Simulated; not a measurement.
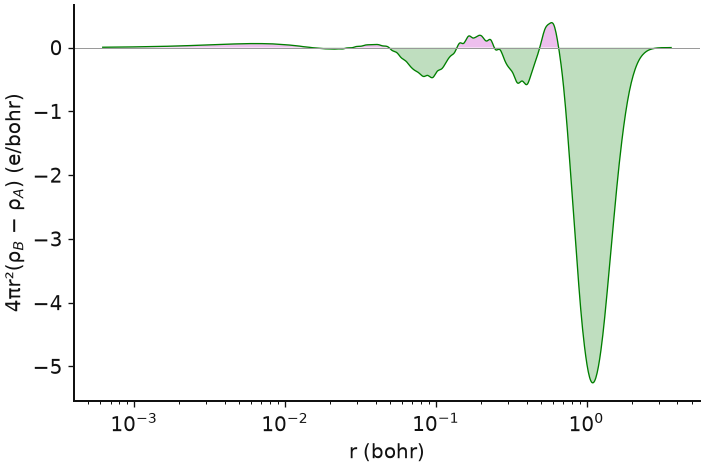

Two charge states of thallium were computed: Tl¹³⁺ in [Kr] 4d10 4f14 5s2 5p5 5d1 (high spin); Tl⁹⁺ in [Kr] 4d10 4f14 5s1 5p6 5d5 (high spin). Method: scalar-relativistic Kohn-Sham, r2SCAN, spin-polarised, spherical densities, finite nucleus; computed with the in-house radial solver.

The plot shows the radial density of run B less that of run A; on the logarithmic r axis, areas aren't charges.

Assign A and B and describe the change of the density.

Answer. A is Tl⁹⁺ in [Kr] 4d10 4f14 5s1 5p6 5d5 (high spin); B is Tl¹³⁺ in [Kr] 4d10 4f14 5s2 5p5 5d1 (high spin). B holds hardly more charge than A anywhere and 4.1 electrons fewer where it is negative (most at r = 1.1 bohr), a net change of −4. The energy of B less that of A is 702.0 eV.

Time and hardware: two timed runs behind this took 0.31 s of wall time each, on one thread (processor not recorded).
